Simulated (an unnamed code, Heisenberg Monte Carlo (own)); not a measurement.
**NaNiO2: checking a spin model with pencil and paper**

Task: from a short table of exchange couplings for NaNiO2, derive the molecular field and what follows from it.

Main program and level: unnamed code; LDA with U = 3.6 eV on Ni d; plane-wave spin-polarised DFT, collinear, default PAW files, exchange couplings from one run's states.

In doubt: couplings from runs with rigid moments are approximate, which bears on exchange couplings and what follows from them.

## Step 1: The structure

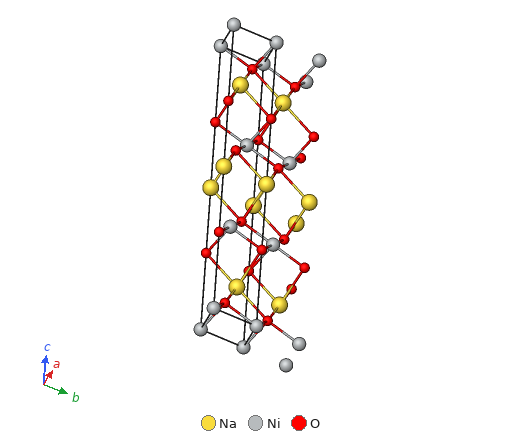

Start, viewed from a free direction; sodium yellow, nickel light grey, oxygen red. 1×2×1 cells are drawn. This picture shows the conventional cell, with its axes. Bonds to atoms that aren't drawn are left out. Some periodic images of atoms are drawn too.

Coordinates:

```cif
data_structure
_symmetry_space_group_name_H-M 'R-3m:H'
_symmetry_Int_Tables_number 166
_cell_length_a 2.9452
_cell_length_b 2.9452
_cell_length_c 15.5185
_cell_angle_alpha 90.000
_cell_angle_beta 90.000
_cell_angle_gamma 120.000
_cell_volume 116.58
loop_
_atom_site_label
_atom_site_type_symbol
_atom_site_symmetry_multiplicity
_atom_site_Wyckoff_symbol
_atom_site_fract_x
_atom_site_fract_y
_atom_site_fract_z
_atom_site_occupancy
Na1 Na 3 b 0.33333 0.66667 0.16667 1
Ni1 Ni 3 a 0.00000 0.00000 0.00000 1
O1 O 6 c 0.00000 0.00000 0.26897 1
```

## Step 2: Given

Contents of input.yaml:

```yaml
crystal:
  lattice:
    - [1.4725919176, 0.85020134, 5.1728483878]
    - [-1.4725919176, 0.85020134, 5.1728483878]
    - [0.0, -1.70040268, 5.1728483878]
  atoms:
    - { symbol: Na, position: [0.5, 0.5, 0.5] }
    - { symbol: Ni, position: [0.0, 0.0, 0.0], spin: 1.0 }
    - { symbol: O, position: [0.26896567, 0.26896567, 0.26896567] }
    - { symbol: O, position: [0.73103433, 0.73103433, 0.73103433] }
magnetization:
  spin_polarized: true
kpoints:
  mp_grid: { grid: [10, 10, 10] }
  band_path:
    path:
      - [0.0, 0.0, 0.0]
      - [0.5, 0.5, 0.5]
      - [0.8153242001, 0.1846757999, 0.5]
      - [0.5, -0.1846757999, 0.1846757999]
      - [0.5, 0.0, 0.0]
      - [0.0, 0.0, 0.0]
      - [0.3423379, -0.3423379, 0.0]
    npoints: 11
hamiltonian:
  xc: lda
  hubbard:
    sites: [{ species: Ni, l: d, u_eff: 3.6, starting_ns: occupation_matrices }]
scf:
  occupations: { method: fermi_dirac, width: 0.1 }
  lower_state_search: "off"
output:
  write_bands: true
  eigenstates:
    nscf_kmesh: { grid: [10, 10, 10] }
    top_band: c40
    exchange_couplings: { magnetic: [{ species: Ni }] }
checkpoint:
  read: ground.run
```

Started as:

```console
$ dft run input.yaml --threads 2 --pin off --max-ram 5120MiB --backend cpu --events-out ev --progress --plain --runs-dir out
```

Numbers of over 12 decimals in the logs are rounded to 6 here.

The program printed:

```text
[...]
k-point 0 ↑: bands = [... 16 lower, 7.6350, 7.7467, 7.7467, 9.9759, 9.9759, 13.2757, 17.2393, 19.2839]
  k-point 1 ↑: bands = [... 16 lower, 7.5874, 7.7548, 7.7672, 9.6508, 9.9153, 13.7490, 17.6426, 19.4332]
  k-point 2 ↑: bands = [... 16 lower, 7.4599, 7.6928, 7.8248, 8.9968, 9.8184, 14.8396, 18.4352, 19.8526]
  k-point 115 ↓: bands = [... 16 lower, 7.6566, 7.6566, 7.9625, 11.6068, 11.6068, 15.2704, 16.0737, 18.9069]
Occupation matrices written to <dir>
[key lines of the parts left out:]
SCF converged after 16 iterations
Magnetization: 1.0000 μB (20.0000 up, 19.0000 down)
Free energy (F): -8348.603410 eV
Fermi energy:    9.402004 eV
```

It took 5.5 min on 2 threads of Arm Neoverse V2, shared host; peak memory 1.2 GiB; 11 min of CPU time.

This run about the ferromagnetic state, at constrained moments, gave the couplings below. The convention is E = −Σ J_ij e_i·e_j over ordered pairs of unit vectors, so every pair counts twice and J > 0 favours parallel moments. The Ni atoms that carry the moments see the same couplings, so one of them stands for all; s is +1 for neighbours whose moment is parallel in this state and −1 for opposed ones.

```
distance (Å)  neighbours z   s  J (meV)
        2.95             6  +1     2.92
        5.10             6  +1   -0.252
        5.45             6  +1  -0.0284
        5.89             6  +1     2.97
        6.19             6  +1    0.344
```

Shells beyond 6.19 Å are left out: from this cut on the running sum stays, over the next shells, within 2.5 % of the sum out to 11.6 Å, so closeness to the program's value is partly built in; the exercise shows the formula.

## Step 3: Mean-field temperature

In mean field each spin sees h = 2 J₀ m along its own direction, with J₀ = Σ z s J (the 2 comes from counting each pair twice). For classical unit spins m = coth x − 1/x with x = h/k_BT, which is x/3 for small x, so order sets in at k_BT = 2 J₀/3.

| distance (Å) | z × s × J | term (meV) | running J₀ (meV) | 2 J₀/3k_B (K) |
| --- | --- | --- | --- | --- |
| 2.95 | 6 × (+1) × (2.92) | 17.5 | 17.5 | 136 |
| 5.10 | 6 × (+1) × (-0.252) | -1.51 | 16.0 | 124 |
| 5.45 | 6 × (+1) × (-0.0284) | -0.170 | 15.8 | 123 |
| 5.89 | 6 × (+1) × (2.97) | 17.8 | 33.7 | 260 |
| 6.19 | 6 × (+1) × (0.344) | 2.06 | 35.7 | 276 |

With k_B = 0.08617 meV/K: T = 2 × 35.72 / (3 × 0.08617) = 276 K. The program, summing all shells, gives 275 K.

## Step 4: Spin waves

A small precession e_i ∝ exp(iq·R_i) about the ferromagnet obeys ħω(q) = (2g/μ)[J(0) − J(q)], without damping, with g = 2, μ = 0.9999 the moment in Bohr magnetons that a rotation carries, and J(q) = Σ J cos(q·R). At the point S0, q = (0.342, -0.342, 0.000) in fractions of the reciprocal vectors:

| distance (Å) | z | Σ cos(q·R) | (z − Σ cos) × J (meV) |
| --- | --- | --- | --- |
| 2.95 | 6 | -2.99 | 26.3 |
| 5.10 | 6 | 5.94 | -0.0144 |
| 5.45 | 6 | -0.19 | -0.176 |
| 5.89 | 6 | -2.96 | 26.6 |
| 6.19 | 6 | 0.40 | 1.93 |

The sum is 54.6 meV, so ħω = 4 × 54.60 / 0.9999 = 218 meV. The program's branch has 218 meV there.

## Step 5: Energies of other orders

The energy of a collinear order is −Σ z s J a spin, with the signs s of that order. Summed by program over every pair out to 11.6 Å, against the free energies of self-consistent runs at a smearing of 0.1 eV (meV a magnetic atom, above «ferro +»; q in fractions of the reciprocal vectors of the smallest cell):

| typed order | from the couplings | self-consistent | largest moment (μB) |
| --- | --- | --- | --- |
| antiferro q=(1/2,1/2,1/2) +− | 3.84 | 3.86 | 0.96 |
| antiferro q=(0,1/2,1/2) +− | 21.2 | 27.0 | 0.98 |
| antiferro q=(0,0,1/2) +− | 25.0 | 29.3 | 0.98 |

## Step 6: Summary of results

```
J₀ from the table                        : 35.7 meV
mean-field temperature by hand           : 276 K
mean-field temperature of the program    : 275 K
magnon at S0, by hand and by the program : 218 and 218 meV
```

What this shows: The table gives J₀ = 35.7 meV and a mean-field temperature of 276 K, 0.40 % from the program's value. Summed by distance, the neighbours at 5.89 Å support the order most, with 17.8 meV. The couplings miss the energies of the other orders by up to 21 %; leaving out the last 1 Å of pairs moves the sums by up to 0.232 meV. Fluctuations lower the estimate: 209 K by Tyablikov and 203 K by Monte Carlo (own code), smoothed heat-capacity peak, against 275 K in mean field.

To bear in mind: In sibling runs with other settings (the kind of rotation and strain; 1 of 5 at rigid moments) the mean-field temperature, where this order stays the lowest by its couplings, runs from 257 to 285 K. This exercise is set only for crystals whose listed pairs give the program's mean-field value within 4 %, so that agreement is no test of the method. Temperatures are for classical spins of fixed length. The cell is a computed entry of a database, at its computed volume; whether it is the phase that this substance takes at low temperature was not checked, so the results belong to this structure alone. The program's own search for lower states was off in the run that this rests on. This state has no gap, for one spin at least. Whether the real crystal is a metal was not checked: correlation or a distortion that this level or cell lacks can open a gap in such compounds, and a U can create order in a metal.

[Logs and program files are shortened in this print: banners, set-up blocks, solver, clock and traceback lines can be left out without a mark of their own.]

[Logs are printed without paths, hosts, clocks, repeated set-up lines and the standing remarks that a program may print on its own settings, such as how far it seeks lower states.]

[Hosts, paths, dates, database ids (printed as entryN), source tags and the programs' standing remarks are cut or masked in the printed files.]

[Where a cell is said to come from a database of computed structures, the database is the Materials Project.]
